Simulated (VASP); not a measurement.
# The band structure of AlN by PBE, LDA and r²SCAN

AlN (space group P6₃mc, No. 186), a = 3.081 Å and c = 5.031 Å. The same cell and path were run with PBE, LDA and r²SCAN in VASP. Each set has its zero at its own valence-band top.

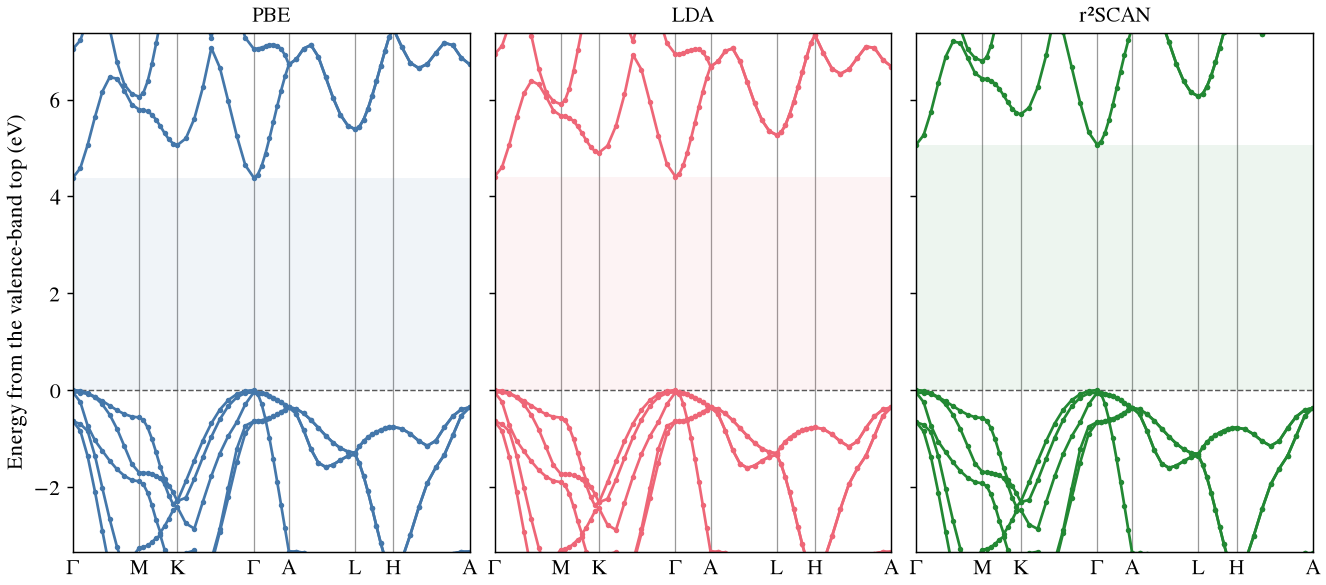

| functional | gap on the path (eV) | smallest vertical gap (eV) | valence top | conduction bottom |
| --- | --- | --- | --- | --- |
| PBE | 4.39 | 4.39 | Γ | Γ |
| LDA | 4.41 | 4.41 | Γ | Γ |
| r²SCAN | 5.07 | 5.07 | Γ | Γ |

r²SCAN gives the widest gap on this path, 5.07 eV, and PBE the narrowest, 4.39 eV: 0.68 eV apart. Both band edges stay at the same points.

Values given without a source come from calculations.

What the underlying runs cost (VASP, SCF and bands, AlN, 4 atoms, k-mesh 9×9×4, cutoff 460 eV), all on 8 MPI ranks of AMD EPYC 7R43 (Zen 3), shared host:

| level | wall time |
| --- | --- |
| LDA | 9.6 s |
| PBE | 12 s |
| r2SCAN | 51 s |
